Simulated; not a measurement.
## What a change does: single-point calculation on Ni

System: Ni (Im-3m, 1 atom in the cell).
Method of the first run: Kohn-Sham DFT of a periodic cell, RPBE with D3(BJ), DFT+U, all-electron LAPW, point nuclei, spin-polarised.

The structure derives from a Materials Project entry. Text and figures count atoms from 1; the logs count them from 0 in places.

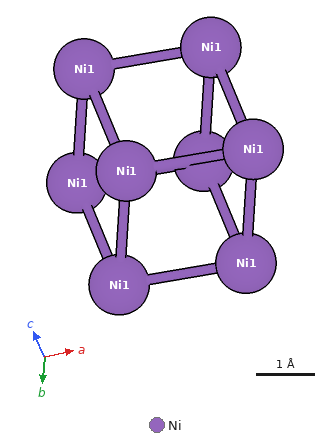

**Figure 1.** The input geometry (ball-and-stick view of the cell of the calculation, seen at an oblique angle; atoms are numbered from 1 in the order of the input).

## The input, the first run
```yaml
crystal:
  lattice:
    - [-1.3554684528, 1.3554684528, 1.3554684528]
    - [1.3554684528, -1.3554684528, 1.3554684528]
    - [1.3554684528, 1.3554684528, -1.3554684528]
  atoms:
    - { symbol: Ni, position: [0.0, 0.0, 0.0] }
kpoints:
  mp_grid: { grid: [13, 13, 13] }
scf:
  occupations: { method: methfessel_paxton, width: 0.025 }
hamiltonian:
  xc: rpbe
  dispersion: d3bj
  pseudopotentials:
    kind: all_electron
    lapw: { basis_error: 0.001 }
    nuclear_model: point
  hubbard:
    sites: [{ species: Ni, l: d, u_eff: 4.5 }]
    double_counting: fll
    projectors: ortho-atomic
magnetization:
  spin_polarized: true
  initial_magnetization: 0.0
  spin_locking: { lock_magnetization: hard }
output:
  forces: true
  stress: true
  eigenvalues: true
  hubbard: {}
```

Command:
```bash
dft run input.yaml --threads 2 --pin off --max-ram 6144MiB --backend cpu --events-out ev --progress --plain --runs-dir out
```

Hardware: 2 threads of Intel Xeon (Sapphire Rapids), 64 GiB of memory available, shared host.

## Output, shortened to warnings, some set-up lines, iterations and results (the first run)
```
Basis set: ecut = 355.68525011952863 eV, 141 PW (Γ), exchange–correlation at level 2
Symmetry: 48 space group operations
k-points: 84 of 2197
Initial density: superposition of atomic densities (chi_scale 0.1, normalization cell)
[...]
SCF iter   1: F=—  HF=-41388.020244 eV  |F-HF|=—  |Δ(HF+E_count)|=         —  Δρ=8.68e-3 (↑8.68e-3 ↓8.68e-3)  dr2=1.46e-2  dr2_m=0.00e0  M=0.000 μB ∫|m|=0.000 μB  β_m=0.30  …
SCF iter   2: F=—  HF=-41388.084597 eV  |F-HF|=—  |Δ(HF+E_count)|=   6.44e-2  S|Δr|=    0.00e0  Δρ=7.90e-4 (↑7.90e-4 ↓7.90e-4)  dr2=8.70e-5  dr2_m=0.00e0  M=0.000 μB …
SCF iter   3: F=—  HF=-41388.140714 eV  |F-HF|=—  |Δ(HF+E_count)|=   5.61e-2  S|Δr|=    0.00e0  Δρ=2.44e-3 (↑2.44e-3 ↓2.44e-3)  dr2=1.16e-3  dr2_m=0.00e0  M=0.000 μB …
SCF iter   4: F=—  HF=-41388.190240 eV  |F-HF|=—  |Δ(HF+E_count)|=   4.95e-2  S|Δr|=    0.00e0  Δρ=5.92e-5 (↑5.92e-5 ↓5.92e-5)  dr2=4.27e-7  dr2_m=0.00e0  M=0.000 μB …
SCF iter   5: F=—  HF=-41388.190333 eV  |F-HF|=—  |Δ(HF+E_count)|=         —  Δρ=1.45e-5 (↑1.45e-5 ↓1.45e-5)  dr2=1.80e-8  dr2_m=0.00e0  M=0.000 μB ∫|m|=0.000 μB  β_m=0.87  …
[... 30 lines ...]
SCF 5 converged in 2 iterations: F = -41388.215607 eV  dr2 = 3.00e-12
SCF iter   1: F=—  HF=-41388.215607 eV  |F-HF|=—  |Δ(HF+E_count)|=         —  Δρ=1.61e-7 (↑1.61e-7 ↓1.61e-7)  dr2=2.97e-12  dr2_m=9.40e-13  M=-0.000 μB ∫|m|=0.178 μB  …
SCF iter   2: F=—  HF=-41388.215606 eV  |F-HF|=—  |Δ(HF+E_count)|=   1.07e-6  Δρ=3.56e-6 (↑3.53e-6 ↓3.56e-6)  dr2=1.41e-9  dr2_m=5.92e-10  M=-0.000 μB ∫|m|=0.177 μB  …
SCF iter   3: F=—  HF=-41388.215607 eV  |F-HF|=—  |Δ(HF+E_count)|=   1.04e-6  Δρ=6.31e-7 (↑4.74e-7 ↓6.31e-7)  dr2=3.23e-11  dr2_m=1.53e-11  M=0.000 μB ∫|m|=0.178 μB  …
SCF iter   4: F=-41388.215607 eV  HF=-41388.215607 eV  |F-HF|=7.28e-12  |Δ(HF+E_count)|=   2.84e-8  Δρ=5.64e-8 (↑5.37e-8 ↓5.64e-8)  dr2=6.28e-13  dr2_m=6.17e-14  M=0.000 μB …
an SCF along what the orbitals of the run's state read of its open shells (or to have them read: on a GPU, or by another smearing), with 44 of the crystal's symmetry operations given up (595 k-points in place of 84), reached no lower state that the run goes on to. This is no proof of a minimum
this state was not tested for a lower state beside it, because cold or Methfessel-Paxton smearing, or corrected tetrahedra, fill the levels in a way that the test cannot read (fill_not_monotonic; see scf.lower_state_search)
SCF converged after 9 iterations
Magnetization: -0.0000 μB (9.0000 up, 9.0000 down)
Absolute magnetization: 0.1928 μB (∫|ρ↑−ρ↓|)
Spin contamination: 0.1707 ħ² per cell (⟨S²⟩ above its minimum at these occupations)
Per-site moments (μB) at R_I (Å): [(-0.0014542554123817553, 1.1738700966611568)]
Free energy (F): -41388.199060 eV
Harris-Foulkes:  -41388.199060 eV  (|F-HF|=2.18e-11)
Internal energy: -41388.199032 eV  (E = F + TS)
E sigma→0 (E₀):  -41388.199053 eV
Entropy (-TS):   -0.000028 eV (-0.028 meV/atom)
Fermi energy:    19.452449 (↑ 19.472550, ↓ 19.432348) eV
--- Per-component energies (eV) ---
  E_band       = -249.421381
  E_kinetic    = 42058.736936
  E_xc         = -1738.161421
  E_hubbard    = 1.991160  (on-site DFT+U / exact-exchange correction)
  E_vhub       = -16.194956  (the Hubbard potential's part of the band-sum identity)
  E_electrostatic = -81708.251505  (all electrons and nuclei)
  E_disp       = -2.514201  (pairwise vdW)
  E_smearing   = -0.000028  (= −TS)
  E_closure    = 0.000000  (closes the sum)
  E_atoms      = -41381.434464  (free atoms, spherical and without spin; not in F)
  Σ components = -41388.199060   (vs F -41388.199060, Δ=0.00e0)
  Basis errors (estimates in eV, not in F): energy 2.9e-4 per atom: plane waves 2.5e-4 (1.3e-4 summed), levels above the bands 0.0e0, relativity 4.2e-9, radial functions 4.6e-5, core shells 1.4e-9; eigenvalues (radial functions only) 1.0e-6; not estimated: angular momenta, meshes, grids; target …
--- Forces (eV/Å), atoms counted from 1 ---
  atom   1  Ni    -0.00000000     0.00000000    -0.00000000
  max |Σ_I F_I| component: 6.25e-31 eV/Å
--- Stress (GPa, compression-positive) ---
      -10.339721       0.592325      -0.592325
        0.592325     -10.339721       0.592325
       -0.592325       0.592325     -10.339721
  P = ⅓ Tr σ = -10.3397 GPa (-103.397 kbar)
Occupation matrices written to [file]
--- Occupation matrices: 1 shell (run DFT+U table (ortho-atomic); ε = 2.81e-4) ---
  Ni0 d_3D: site group Oh (m-3m)
[...]
```

The input of the second run differs as follows (lines with − go, lines with + come):
```diff
-    - [-1.3554684528, 1.3554684528, 1.3554684528]
-    - [1.3554684528, -1.3554684528, 1.3554684528]
-    - [1.3554684528, 1.3554684528, -1.3554684528]
+    - [-1.3744285092, 1.3744285092, 1.3744285092]
+    - [1.3744285092, -1.3744285092, 1.3744285092]
+    - [1.3744285092, 1.3744285092, -1.3744285092]
```

Predict how the results change.

The total moment is fixed by the input in the first run and the second run, so the state need not be the lowest. With the same functional and potentials, the second run lies 37.8 meV per atom higher. The pressure goes from −10.34 to −18.00 GPa. The volume per atom goes from 9.96 to 10.39 Å³. The cell is scaled evenly with the atoms at fixed fractional positions, so −ΔP/Δ ln V estimates the bulk modulus midway between the two volumes: about 180 GPa.

## Output, shortened to warnings, some set-up lines, iterations and results (the second run)
```
Basis set: ecut = 344.3121153333762 eV, 141 PW (Γ), exchange–correlation at level 2
Symmetry: 48 space group operations
k-points: 84 of 2197
Initial density: superposition of atomic densities (chi_scale 0.1, normalization cell)
[...]
SCF iter   1: F=—  HF=-41387.998012 eV  |F-HF|=—  |Δ(HF+E_count)|=         —  Δρ=9.30e-3 (↑9.30e-3 ↓9.30e-3)  dr2=1.79e-2  dr2_m=0.00e0  M=0.000 μB ∫|m|=0.000 μB  β_m=0.30  …
SCF iter   2: F=—  HF=-41388.046407 eV  |F-HF|=—  |Δ(HF+E_count)|=   4.84e-2  S|Δr|=    0.00e0  Δρ=5.87e-4 (↑5.87e-4 ↓5.87e-4)  dr2=2.62e-5  dr2_m=0.00e0  M=0.000 μB …
SCF iter   3: F=—  HF=-41388.095062 eV  |F-HF|=—  |Δ(HF+E_count)|=   4.87e-2  S|Δr|=    0.00e0  Δρ=2.49e-3 (↑2.49e-3 ↓2.49e-3)  dr2=1.29e-3  dr2_m=0.00e0  M=0.000 μB …
SCF iter   4: F=—  HF=-41388.147197 eV  |F-HF|=—  |Δ(HF+E_count)|=   5.21e-2  S|Δr|=    0.00e0  Δρ=6.13e-5 (↑6.13e-5 ↓6.13e-5)  dr2=4.04e-7  dr2_m=0.00e0  M=0.000 μB …
SCF iter   5: F=—  HF=-41388.147338 eV  |F-HF|=—  |Δ(HF+E_count)|=         —  Δρ=1.96e-5 (↑1.96e-5 ↓1.96e-5)  dr2=4.26e-8  dr2_m=0.00e0  M=0.000 μB ∫|m|=0.000 μB  β_m=0.85  …
[... 30 lines ...]
SCF 5 converged in 2 iterations: F = -41388.178006 eV  dr2 = 5.21e-13
SCF iter   1: F=—  HF=-41388.178006 eV  |F-HF|=—  |Δ(HF+E_count)|=         —  Δρ=6.31e-8 (↑5.49e-8 ↓6.31e-8)  dr2=5.26e-13  dr2_m=9.46e-14  M=-0.000 μB ∫|m|=0.216 μB  …
SCF iter   2: F=—  HF=-41388.178005 eV  |F-HF|=—  |Δ(HF+E_count)|=   8.87e-7  Δρ=7.14e-6 (↑7.14e-6 ↓6.49e-6)  dr2=1.04e-8  dr2_m=1.21e-9  M=-0.000 μB ∫|m|=0.216 μB  …
SCF iter   3: F=—  HF=-41388.178005 eV  |F-HF|=—  |Δ(HF+E_count)|=   8.02e-7  Δρ=1.97e-6 (↑9.99e-7 ↓1.97e-6)  dr2=3.97e-10  dr2_m=7.87e-11  M=-0.000 μB ∫|m|=0.216 μB  …
SCF iter   4: F=-41388.178006 eV  HF=-41388.178006 eV  |F-HF|=2.98e-10  |Δ(HF+E_count)|=   8.45e-8  Δρ=2.54e-7 (↑2.54e-7 ↓2.37e-7)  dr2=1.38e-11  dr2_m=5.12e-13  M=-0.000 μB …
an SCF along what the orbitals of the run's state read of its open shells (or to have them read: on a GPU, or by another smearing), with 44 of the crystal's symmetry operations given up (595 k-points in place of 84), reached no lower state that the run goes on to. This is no proof of a minimum
this state was not tested for a lower state beside it, because cold or Methfessel-Paxton smearing, or corrected tetrahedra, fill the levels in a way that the test cannot read (fill_not_monotonic; see scf.lower_state_search)
SCF converged after 8 iterations
Magnetization: -0.0000 μB (9.0000 up, 9.0000 down)
Absolute magnetization: 0.2289 μB (∫|ρ↑−ρ↓|)
Spin contamination: 0.2040 ħ² per cell (⟨S²⟩ above its minimum at these occupations)
Per-site moments (μB) at R_I (Å): [(-0.002064126370553865, 1.1902899869160664)]
Free energy (F): -41388.161230 eV
Harris-Foulkes:  -41388.161230 eV  (|F-HF|=2.18e-11)
Internal energy: -41388.161223 eV  (E = F + TS)
E sigma→0 (E₀):  -41388.161228 eV
Entropy (-TS):   -0.000008 eV (-0.008 meV/atom)
Fermi energy:    18.473936 (↑ 18.474482, ↓ 18.473391) eV
--- Per-component energies (eV) ---
  E_band       = -265.726448
  E_kinetic    = 42056.907347
  E_xc         = -1737.781160
  E_hubbard    = 1.973083  (on-site DFT+U / exact-exchange correction)
  E_vhub       = -16.222774  (the Hubbard potential's part of the band-sum identity)
  E_electrostatic = -81706.844289  (all electrons and nuclei)
  E_disp       = -2.416204  (pairwise vdW)
  E_smearing   = -0.000008  (= −TS)
  E_closure    = 0.000000  (closes the sum)
  E_atoms      = -41381.434464  (free atoms, spherical and without spin; not in F)
  Σ components = -41388.161230   (vs F -41388.161230, Δ=0.00e0)
  Basis errors (estimates in eV, not in F): energy 3.0e-4 per atom: plane waves 2.5e-4 (1.3e-4 summed), levels above the bands 0.0e0, relativity 5.1e-8, radial functions 4.8e-5, core shells 1.1e-9; eigenvalues (radial functions only) 1.3e-6; not estimated: angular momenta, meshes, grids; target …
--- Forces (eV/Å), atoms counted from 1 ---
  atom   1  Ni    -0.00000000    -0.00000000    -0.00000000
  max |Σ_I F_I| component: 7.72e-31 eV/Å
--- Stress (GPa, compression-positive) ---
      -18.002675       0.334812      -0.334812
        0.334812     -18.002675       0.334812
       -0.334812       0.334812     -18.002675
  P = ⅓ Tr σ = -18.0027 GPa (-180.027 kbar)
Occupation matrices written to [file]
--- Occupation matrices: 1 shell (run DFT+U table (ortho-atomic); ε = 1.84e-4) ---
  Ni0 d_3D: site group Oh (m-3m)
[...]
```

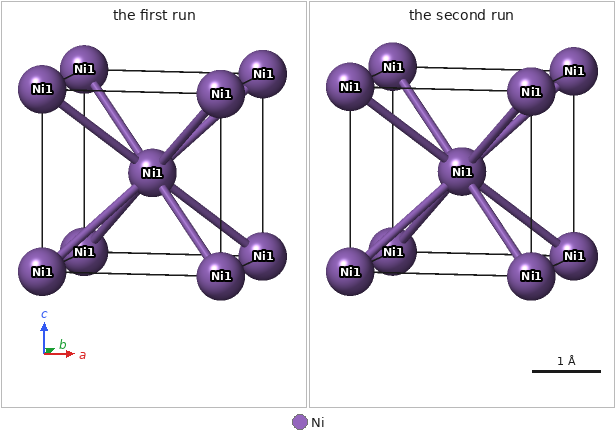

**Figure 2.** The two input geometries at one scale (ball-and-stick view of the cell 2 times as large as that of the calculation, set on its symmetry axes, seen at an oblique angle). No atom moves by more than 0.005 Å relative to the cell. Cell: a = b = c 2.711 → 2.749 Å (+1.4 %). Volume +4.3 %. Among the contacts that change: Ni1–Ni1 2.348 → 2.381 Å.

## The two runs side by side

```csv
quantity,the first run,the second run
outcome,converged,converged
free energy per atom (eV),−41388.1991,−41388.1612
gap on the mesh (eV),0.00,0.00
net moment of the cell (μB),0.00,0.00
absolute moment of the cell (μB),0.19,0.23
pressure (GPa),−10.34,−18.00
volume per atom (Å³),9.96,10.39
largest force (eV/Å),0.000,0.000
irreducible k-points,231,231
plane waves at Γ,141,141
wall time (shared host),4.5 min,4.3 min
```

For both runs: Warnings: the state was not tested for a lower one. Points of doubt noted for this run: magnet may end high. For the first run: The cell is under a tension of 10.3 GPa at this level, so it is not at its equilibrium volume. For the second run: The cell is under a tension of 18.0 GPa at this level, so it is not at its equilibrium volume.
